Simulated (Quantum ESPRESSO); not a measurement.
# BiBrO: electron bands

BiBrO in the tetragonal space group P4/nmm, a = 3.916 Å and c = 8.077 Å. The bands below were taken from a PBEsol calculation by Quantum ESPRESSO (a plane-wave cutoff of 980 eV). Dots are the computed points. Zero is the top of the valence band.

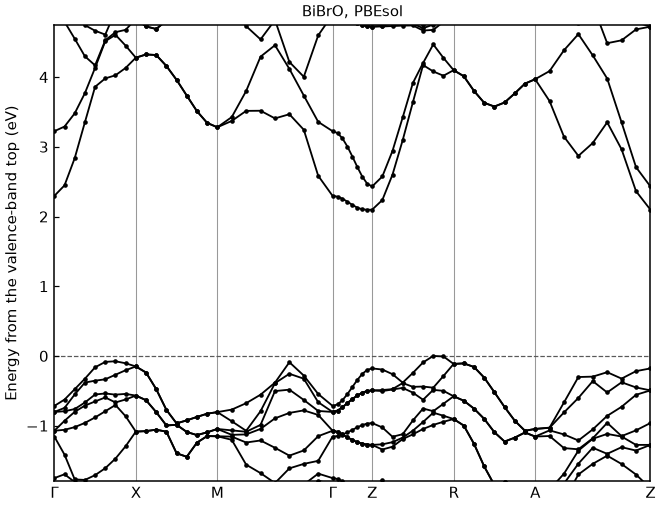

On the lines shown, the highest filled state is between R and Z (about 25 % of the way from R), the lowest empty one between Z and Γ (about 13 % of the way from Z). That makes an indirect gap of 2.10 eV. Vertical transitions start at 2.28 eV, at Z. PBEsol as a rule gives too small a gap, so the measured one is probably larger. No spin–orbit coupling is included, which for Bi changes the bands noticeably.

| point | highest filled (eV) | lowest empty (eV) | difference (eV) |
| --- | --- | --- | --- |
| Γ | −0.72 | 2.30 | 3.01 |
| X | −0.15 | 4.28 | 4.43 |
| M | −0.81 | 3.28 | 4.09 |
| Z | −0.18 | 2.10 | 2.28 |
| R | −0.11 | 4.10 | 4.21 |
| A | −1.05 | 3.97 | 5.02 |

Measured cost of this study's runs, whether or not they are used above (Quantum ESPRESSO's pw.x, PBEsol, BiBrO, 6 atoms, cutoff 72 Ry), all on 16 MPI ranks of Arm Neoverse V2, shared host:

| run | k-mesh | wall time |
| --- | --- | --- |
| SCF | 6×6×4 | 19 s |
| bands at fixed density | – | 9.5 s |

Each time is that of one step. Some steps read the files of earlier runs, which need not all be listed here.

[This study's Quantum ESPRESSO runs used version 7.5.]
